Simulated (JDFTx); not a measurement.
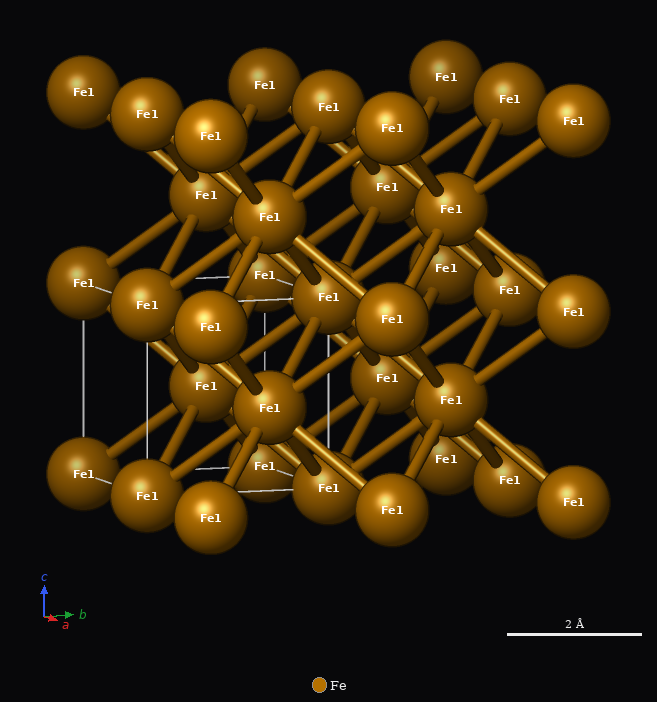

*The input geometry (ball-and-stick view of the cell 2 times as large as that of the calculation, set on its symmetry axes, repeated 2 × 2 × 2, seen slightly off an axis; atoms are numbered from 1 in the order of the input).*

Near neighbours in the crystal (not all of them lie inside the picture): Fe has 8 Fe at 2.50 Å.

Phonon bands calculation of Fe

The run: phonon bands calculation of Fe (Im-3m, 1 atom in the cell). Method and program: Kohn-Sham DFT of a periodic cell, LDA, PseudoDojo-SR-LDA-0.4.1-standard, spin-polarised (JDFTx 1.7.0 (patched build)).

The structure derives from an entry of the Crystallography Open Database.

### The input
```
lattice \
   -1.4430000000     1.4430000000     1.4430000000 \
    1.4430000000    -1.4430000000     1.4430000000 \
    1.4430000000     1.4430000000    -1.4430000000
latt-scale 1.889726124626 1.889726124626 1.889726124626
coords-type Lattice
ion Fe     0.0000000000     0.0000000000     0.0000000000 1

ion-species pseudo/Fe.upf
elec-cutoff 45
elec-ex-corr lda-PW
kpoint-folding 8 8 8
elec-smearing Fermi 0.0018374661
elec-n-bands 15
spintype z-spin
initial-magnetic-moments Fe 3
elec-initial-magnetization 3 no
electronic-SCF nIterations 100 energyDiffThreshold 1e-09
electronic-minimize nIterations 30 energyDiffThreshold 1e-7
forces-output-coords Cartesian

dump-name phonon.$VAR
initial-state run.$VAR
dump-only
phonon supercell 2 2 2 dr 0.1 saveHsub no T 500
```

Machine: 1 thread of Intel Xeon (Sapphire Rapids), 16 GiB of memory available, shared host.

Run as:
```bash
phonon -c 1 -i phonon.in -o phonon.out
```

### Output
```
*************** JDFTx 1.7.0 (patched build) ***************

Input parsed successfully to the following command list (including defaults):
[... the input with its defaults ...]

---------- Setting up symmetries ----------

Found 48 point-group symmetries of the bravais lattice
Found 48 space-group symmetries with basis
Applied RMS atom displacement 0 bohrs to make symmetries exact.

---------- Initializing the Grid ----------
R =
[     -2.72687      2.72687      2.72687  ]
[      2.72687     -2.72687      2.72687  ]
[      2.72687      2.72687     -2.72687  ]
unit cell volume = 81.1065
G =
[ 3.32716e-17    1.15209    1.15209  ]
[    1.15209 3.32716e-17    1.15209  ]
[    1.15209    1.15209 3.32716e-17  ]
Minimum fftbox size, Smin = [  32  32  32  ]
Chosen fftbox size, S = [  32  32  32  ]

---------- Exchange Correlation functional ----------
Initalized Slater LDA exchange.
Initalized Perdew-Wang LDA correlation.

---------- Setting up pseudopotentials ----------
Width of ionic core gaussian charges (only for fluid interactions / plotting) set to 0

Reading pseudopotential file 'pseudo/Fe.upf':
  'Fe' pseudopotential, 'SLA  PW   NOGX NOGC' functional
  Generated using ONCVPSP code by D. R. Hamann
  16 valence electrons, 4 orbitals, 6 projectors, 1001 radial grid points, with lMax = 2
    3S    l: 0   occupation:  2.0   eigenvalue: -3.436600
    3P    l: 1   occupation:  6.0   eigenvalue: -2.202387
    3D    l: 2   occupation:  6.0   eigenvalue: -0.284902
    4S    l: 0   occupation:  2.0   eigenvalue: -0.201464
  Core radius for overlap checks: 1.56 bohrs.

Initialized 1 species with 1 total atoms.

Folded 1 k-points by 8x8x8 to 512 k-points.

---------- Setting up k-points, bands, fillings ----------
Reduced to 29 k-points under symmetry.
Computing the number of bands and number of electrons
Reading initial fillings from 'run.fillings'.
nElectrons:  16.000000   nBands: 15   nStates: 58

----- Setting up reduced wavefunction bases (one per k-point) -----
average nbasis = 1168.986 , ideal nbasis = 1169.414

---------- Setting up ewald sum ----------
Optimum gaussian width for ewald sums = 1.702602 bohr.
Real space sum over 2197 unit cells with max indices [  6  6  6  ]
Reciprocal space sum over 2197 terms with max indices [  6  6  6  ]

---------- Allocating electronic variables ----------
Reading eigenvalues from 'run.eigenvals'.
Initializing wave functions:  reading from 'run.wfns'

----- Initializing Supercell corresponding to k-point mesh -----
Lattice vector linear combinations in supercell:
[   8   0   0  ]
[   0   8   0  ]
[   0   0   8  ]
Supercell lattice vectors:
[  -21.815  21.815  21.815  ]
[  21.815  -21.815  21.815  ]
[  21.815  21.815  -21.815  ]

----------- Energy evaluation at fixed state -------------
# Energy components:
   Eewald =      -85.4131406962455060
       EH =       31.4638057669717988
     Eloc =     -103.8340046884674877
      Enl =       -7.2378507344171261
      Exc =      -17.5574516484572385
 Exc_core =        3.2453031039067182
       KE =       57.3405343803435770
-------------------------------------
     Etot =     -121.9928045163652826
       TS =        0.0002482222382389
-------------------------------------
        F =     -121.9930527386035237

Fcut=1e-08 reduced nBands from 15 to 10 per unit cell.

------- Configuring supercell and perturbation modes -------

---------- Setting up symmetries ----------

Found 48 point-group symmetries of the bravais lattice
Found 48 space-group symmetries with basis (with translations restricted to unit cells)
Applied RMS atom displacement 0 bohrs to make symmetries exact.

Finding maximally-symmetric orthogonal basis for displacements:
 [ +0.000000 +0.000000 +1.000000 ] |Stabilizer|: 8
 [ +0.000000 +1.000000 +0.000000 ] |Stabilizer|: 8
 [ -1.000000 +0.000000 +0.000000 ] |Stabilizer|: 8

6 signed perturbations of the unit cell reduced to 1 under symmetries:
Fe 0  [ +0.000000 +0.000000 +1.000000 ] 3.000000

Calculating unitary rotations of unit cell states under symmetries:
	Spin +1: Matrix elements valid for E < +1.688094 (Emax = +2.014623) due to incomplete degenerate subspaces.
	Spin -1: Matrix elements valid for E < +1.704369 (Emax = +2.014623) due to incomplete degenerate subspaces.
	RMS unitarity error in valid subspaces: 4.060764e-06

########### Perturbed supercell calculation 1 of 1 #############

---------- Setting up symmetries ----------

Found 48 point-group symmetries of the bravais lattice
Found 8 space-group symmetries with basis
Applied RMS atom displacement 1.01303e-18 bohrs to make symmetries exact.

---------- Initializing the Grid ----------
R =
[     -5.45375      5.45375      5.45375  ]
[      5.45375     -5.45375      5.45375  ]
[      5.45375      5.45375     -5.45375  ]
unit cell volume = 648.852
G =
[ 1.66358e-17   0.576043   0.576043  ]
[   0.576043 1.66358e-17   0.576043  ]
[   0.576043   0.576043 1.66358e-17  ]
Minimum fftbox size, Smin = [  60  60  60  ]
Chosen fftbox size, S = [  64  64  64  ]

---------- Exchange Correlation functional ----------
Initalized Slater LDA exchange.
Initalized Perdew-Wang LDA correlation.

---------- Setting up pseudopotentials ----------
Width of ionic core gaussian charges (only for fluid interactions / plotting) set to 0

Reading pseudopotential file 'pseudo/Fe.upf':
  'Fe' pseudopotential, 'SLA  PW   NOGX NOGC' functional
  Generated using ONCVPSP code by D. R. Hamann
  16 valence electrons, 4 orbitals, 6 projectors, 1001 radial grid points, with lMax = 2
    3S    l: 0   occupation:  2.0   eigenvalue: -3.436600
    3P    l: 1   occupation:  6.0   eigenvalue: -2.202387
    3D    l: 2   occupation:  6.0   eigenvalue: -0.284902
    4S    l: 0   occupation:  2.0   eigenvalue: -0.201464
  Core radius for overlap checks: 1.56 bohrs.

Initialized 1 species with 8 total atoms.

Folded 1 k-points by 4x4x4 to 64 k-points.

---------- Setting up k-points, bands, fillings ----------
Adding inversion symmetry to k-mesh for non-inversion-symmetric unit cell.
Reduced to 13 k-points under symmetry.
Computing the number of bands and number of electrons
Calculating initial fillings.
nElectrons: 128.000000   nBands: 80   nStates: 26

----- Setting up reduced wavefunction bases (one per k-point) -----
average nbasis = 9351.891 , ideal nbasis = 9355.313

---------- Setting up ewald sum ----------
Optimum gaussian width for ewald sums = 2.407842 bohr.
Real space sum over 729 unit cells with max indices [  4  4  4  ]
Reciprocal space sum over 3375 terms with max indices [  7  7  7  ]

---------- Allocating electronic variables ----------
Skipped wave function initialization.

-------- Electronic minimization -----------
Will mix electronic density at each iteration.
	FillingsUpdate:  mu: +0.619958049  nElectrons: 128.000000  magneticMoment: [ Abs: 19.65684  Tot: +18.88805 ]
SCF: Cycle:  0   F: -975.123202327290073   dF: -7.045e-01   |Residual|: 1.037e+00   |deigs|: 3.742e-02
	FillingsUpdate:  mu: +0.627866790  nElectrons: 128.000000  magneticMoment: [ Abs: 19.71155  Tot: +19.02078 ]
SCF: Cycle:  1   F: -974.520557952495551   dF: +6.026e-01   |Residual|: 7.755e-01   |deigs|: 2.062e-02
	FillingsUpdate:  mu: +0.635210473  nElectrons: 128.000000  magneticMoment: [ Abs: 18.84782  Tot: +18.30240 ]
SCF: Cycle:  2   F: -971.180366661420749   dF: +3.340e+00   |Residual|: 1.559e+00   |deigs|: 5.551e-02
	FillingsUpdate:  mu: +0.625774331  nElectrons: 128.000000  magneticMoment: [ Abs: 17.55656  Tot: +17.18578 ]
SCF: Cycle:  3   F: -974.101238962352454   dF: -2.921e+00   |Residual|: 8.134e-01   |deigs|: 4.081e-02
	FillingsUpdate:  mu: +0.624990319  nElectrons: 128.000000  magneticMoment: [ Abs: 17.57831  Tot: +17.19156 ]
SCF: Cycle:  4   F: -974.375633658798392   dF: -2.744e-01   |Residual|: 8.894e-01   |deigs|: 1.690e-02
	FillingsUpdate:  mu: +0.625242158  nElectrons: 128.000000  magneticMoment: [ Abs: 17.47812  Tot: +17.07088 ]
SCF: Cycle:  5   F: -975.849557466696183   dF: -1.474e+00   |Residual|: 2.200e-01   |deigs|: 1.554e-02
	FillingsUpdate:  mu: +0.622653285  nElectrons: 128.000000  magneticMoment: [ Abs: 17.87298  Tot: +17.29911 ]
SCF: Cycle:  6   F: -975.894845913263680   dF: -4.529e-02   |Residual|: 1.853e-01   |deigs|: 4.547e-03
	FillingsUpdate:  mu: +0.622203238  nElectrons: 128.000000  magneticMoment: [ Abs: 18.07825  Tot: +17.45925 ]
SCF: Cycle:  7   F: -975.906500828552907   dF: -1.165e-02   |Residual|: 1.657e-01   |deigs|: 1.814e-03
	FillingsUpdate:  mu: +0.621970838  nElectrons: 128.000000  magneticMoment: [ Abs: 18.60441  Tot: +17.90252 ]
SCF: Cycle:  8   F: -975.912725652879317   dF: -6.225e-03   |Residual|: 1.370e-01   |deigs|: 1.439e-03
	FillingsUpdate:  mu: +0.620964421  nElectrons: 128.000000  magneticMoment: [ Abs: 19.83670  Tot: +19.02803 ]
SCF: Cycle:  9   F: -975.933763599948406   dF: -2.104e-02   |Residual|: 7.002e-02   |deigs|: 3.129e-03
	FillingsUpdate:  mu: +0.620622371  nElectrons: 128.000000  magneticMoment: [ Abs: 19.73105  Tot: +18.94679 ]
SCF: Cycle: 10   F: -975.942723733700404   dF: -8.960e-03   |Residual|: 3.065e-02   |deigs|: 1.086e-03
	FillingsUpdate:  mu: +0.621014332  nElectrons: 128.000000  magneticMoment: [ Abs: 19.51391  Tot: +18.78118 ]
SCF: Cycle: 11   F: -975.943852172392553   dF: -1.128e-03   |Residual|: 1.921e-02   |deigs|: 5.477e-04
	FillingsUpdate:  mu: +0.620949336  nElectrons: 128.000000  magneticMoment: [ Abs: 19.67293  Tot: +18.91794 ]
SCF: Cycle: 12   F: -975.943935412684368   dF: -8.324e-05   |Residual|: 6.167e-03   |deigs|: 4.730e-04
	FillingsUpdate:  mu: +0.620996794  nElectrons: 128.000000  magneticMoment: [ Abs: 19.63601  Tot: +18.88014 ]
SCF: Cycle: 13   F: -975.943963529631219   dF: -2.812e-05   |Residual|: 3.959e-03   |deigs|: 9.546e-05
	FillingsUpdate:  mu: +0.620928477  nElectrons: 128.000000  magneticMoment: [ Abs: 19.66260  Tot: +18.90058 ]
SCF: Cycle: 14   F: -975.943979539981342   dF: -1.601e-05   |Residual|: 1.810e-03   |deigs|: 7.507e-05
	FillingsUpdate:  mu: +0.620923918  nElectrons: 128.000000  magneticMoment: [ Abs: 19.65695  Tot: +18.89233 ]
SCF: Cycle: 15   F: -975.943979675271748   dF: -1.353e-07   |Residual|: 1.288e-03   |deigs|: 2.484e-05
	FillingsUpdate:  mu: +0.620922978  nElectrons: 128.000000  magneticMoment: [ Abs: 19.65467  Tot: +18.88948 ]
SCF: Cycle: 16   F: -975.943982096080049   dF: -2.421e-06   |Residual|: 3.664e-04   |deigs|: 1.377e-05
	FillingsUpdate:  mu: +0.620918478  nElectrons: 128.000000  magneticMoment: [ Abs: 19.65248  Tot: +18.88623 ]
SCF: Cycle: 17   F: -975.943982326872401   dF: -2.308e-07   |Residual|: 9.310e-05   |deigs|: 1.139e-05
	FillingsUpdate:  mu: +0.620921148  nElectrons: 128.000000  magneticMoment: [ Abs: 19.65272  Tot: +18.88641 ]
SCF: Cycle: 18   F: -975.943982358158223   dF: -3.129e-08   |Residual|: 1.013e-04   |deigs|: 3.744e-06
	FillingsUpdate:  mu: +0.620921539  nElectrons: 128.000000  magneticMoment: [ Abs: 19.65278  Tot: +18.88640 ]
SCF: Cycle: 19   F: -975.943982396835167   dF: -3.868e-08   |Residual|: 1.005e-04   |deigs|: 1.116e-06
	FillingsUpdate:  mu: +0.620921629  nElectrons: 128.000000  magneticMoment: [ Abs: 19.65282  Tot: +18.88639 ]
SCF: Cycle: 20   F: -975.943982409054115   dF: -1.222e-08   |Residual|: 9.607e-05   |deigs|: 4.498e-07
	FillingsUpdate:  mu: +0.620921565  nElectrons: 128.000000  magneticMoment: [ Abs: 19.65296  Tot: +18.88642 ]
SCF: Cycle: 21   F: -975.943982417688517   dF: -8.634e-09   |Residual|: 5.724e-05   |deigs|: 6.729e-07
	FillingsUpdate:  mu: +0.620921066  nElectrons: 128.000000  magneticMoment: [ Abs: 19.65309  Tot: +18.88637 ]
SCF: Cycle: 22   F: -975.943982423303169   dF: -5.615e-09   |Residual|: 1.802e-05   |deigs|: 8.426e-07
	FillingsUpdate:  mu: +0.620921111  nElectrons: 128.000000  magneticMoment: [ Abs: 19.65301  Tot: +18.88637 ]
SCF: Cycle: 23   F: -975.943982425186618   dF: -1.883e-09   |Residual|: 3.563e-05   |deigs|: 4.469e-07
	FillingsUpdate:  mu: +0.620921164  nElectrons: 128.000000  magneticMoment: [ Abs: 19.65309  Tot: +18.88638 ]
SCF: Cycle: 24   F: -975.943982427819492   dF: -2.633e-09   |Residual|: 7.648e-06   |deigs|: 6.118e-07
	FillingsUpdate:  mu: +0.620921165  nElectrons: 128.000000  magneticMoment: [ Abs: 19.65310  Tot: +18.88639 ]
SCF: Cycle: 25   F: -975.943982428666459   dF: -8.470e-10   |Residual|: 8.969e-06   |deigs|: 3.372e-07
	FillingsUpdate:  mu: +0.620921159  nElectrons: 128.000000  magneticMoment: [ Abs: 19.65311  Tot: +18.88639 ]
SCF: Cycle: 26   F: -975.943982429106541   dF: -4.401e-10   |Residual|: 4.647e-06   |deigs|: 2.411e-07
SCF: Converged (|Delta E|<1.000000e-09 for 2 iters).

Setting wave functions to eigenvectors of Hamiltonian
Energy change: 5.4935e-05 / unit cell
RMS force: 0.00203585

Applied translational invariance (net force) relative correction: 0.000107228

Refining force matrix in reciprocal space:
	Corrected hermiticity relative error: 6.11652e-17
	Corrected translational invariance relative error: 1.91193e-17

Finalizing force matrix in real space:
	Corrected gamma-point derivative relative error: 5.42394e-18
	Hermiticity relative error: 4.17815e-18
	Translational invariance relative error: 4.33247e-17

Phonon free energy components (per unit cell) at T = 500 K:
	ZPE:          0.001360
	Evib:         0.004885
	TSvib:        0.007612
	Avib:        -0.002726

Done!
```

### Key numbers

```tsv
quantity	value
outcome	converged
space group (tolerance 0.01 Å)	Im-3m (229)
wall time	16 min
peak memory	0.71 GiB
```

### Notes

Points of doubt noted for this run: coarse mesh; small supercell.
